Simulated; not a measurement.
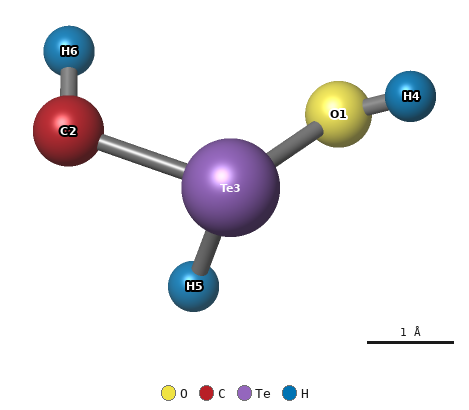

Fig. 1: The input geometry (ball-and-stick view, seen on its broad side; atoms are numbered from 1 in the order of the input). Bond lengths as drawn: C–H 1.11 Å, C–Te 2.06 Å, H–O 0.97 Å, H–Te 1.68 Å and O–Te 1.91 Å.

**Run report: CH3OTe (charge +1), single-point calculation**

CH3OTe, charge +1, computed with RKS r2SCAN-D4/def2-TZVPP.

The geometry comes from this level: PBE0-D4/def2-TZVP.

## Output
```
Functional definition: r2SCAN
  name "r2SCAN"
  cite "Furness, Kaplan, Ning, Perdew & Sun, J. Phys. Chem. Lett. 11, 8208 (2020) doi:10.1021/acs.jpclett.0c02405"
  cite "Furness, Kaplan, Ning, Perdew & Sun, J. Phys. Chem. Lett. 11, 9248 (2020) doi:10.1021/acs.jpclett.0c03077"
  parent r2scan
  parameter k0 = 0.174
  parameter k1 = 0.065
  parameter a1 = 4.9479
  exchange = r2scan_x(k0 = k0, k1 = k1, a1 = a1)
  correlation = r2scan_c
894 factors; their error is unknown
mean field evaluation 1: about -10395.9223 eV, gradient 1.0e2 eV
mean field evaluation 2: about -10256.5004 eV, gradient 2.1e2 eV
mean field evaluation 4: about -10388.2809 eV, gradient 9.9e1 eV
mean field evaluation 8: about -10416.1322 eV, gradient 5.1e-1 eV
mean field evaluation 16: about -10416.0011 eV, gradient 1.4e-3 eV
mean field -10416.00114132 eV, -382.7809817243 hartree, gradient 1.1e-5 eV, S^2 0.000000; 0 other end points of the search recorded, 0 dependent functions left out
reference -10416.00115206 eV, -382.7809821189 hartree; 20, 20 occupied and 134, 134 virtual orbitals, 894 factors
Total energy: -10416.02098752 eV, -382.7817110586 hartree
```

This output came from the following input.

## The input
```yaml
crystal:
  periodic: [false, false, false]
  atoms:
    - {symbol: O, position_ang: [-0.296486, -1.298322, -0.527091]}
    - {symbol: C, position_ang: [0.654615, 1.568400, 0.666146]}
    - {symbol: Te, position_ang: [-0.925009, 0.436355, -0.025529]}
    - {symbol: H, position_ang: [-0.917791, -2.014824, -0.328385]}
    - {symbol: H, position_ang: [-0.456668, 1.160826, -1.465497]}
    - {symbol: H, position_ang: [1.539010, 0.950576, 0.920814]}
basis:
  gaussian: {orbitals: def2-TZVPP}
total_charge: 1
hamiltonian: {xc: r2scan, dispersion: d4}
```

Launch command:
```bash
dft run in.yaml --threads 2 --pin off --events-out ev --progress --plain --max-ram 4352MiB
```

## Key numbers

```tsv
quantity	value
outcome	converged
total energy	−10416.0210 eV
mean-field energy	−10416.0012 eV
dispersion energy	−0.0198 eV
SCF solution under orbital rotations	stable
hardware	2 threads of Arm Neoverse V1, 23 GiB of memory available, shared host
wall time	2.9 s (CPU time 5.4 s)
peak memory	0.17 GiB
```
